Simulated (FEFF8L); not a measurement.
# RuAs: extended fine structure at the As K edge

RuAs in the orthorhombic space group Pnma; a = 5.732 Å, b = 3.343 Å and c = 6.369 Å. The EXAFS of the As atoms was computed with FEFF from the structure: scattering paths within 5.1 Å, amplitude factor 1. Left: the oscillations, weighted by k². Right: the size of their Fourier transform over k from 3 to 14.5 1/Å. Ticks at the foot mark the neighbours' distances.

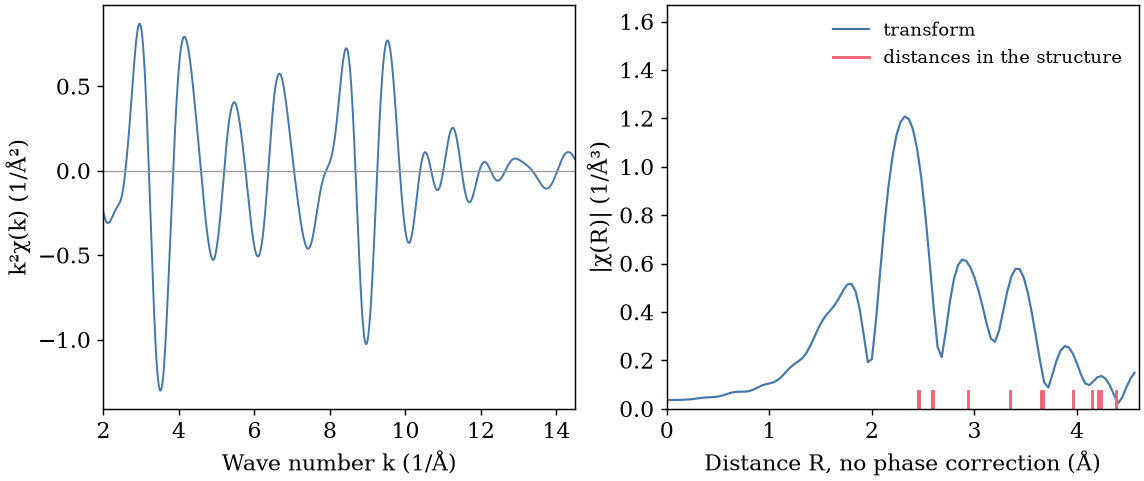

The nearest neighbours are three Ru at 2.44 to 2.46 Å, three Ru at 2.58 to 2.60 Å, two As at 2.94 Å and two As at 3.34 Å. The transform's peaks needn't stand at these distances: no phase correction is made, shells interfere, scattering over several neighbours adds peaks of its own, and a heavy neighbour alone can give two peaks. The highest peak lies at 2.33 Å. The curves are for 300 K; the thermal damping follows a Debye model with 290 K, an assumed value. One Debye temperature serves for all pairs, so stiff bonds are damped too much and soft ones too little. The cell comes from a calculation, not from diffraction.

Run time: 3.6 s on 1 thread of AMD EPYC 9R45 (Zen 5), shared host (FEFF8L, EXAFS paths, AsRu, core hole full).
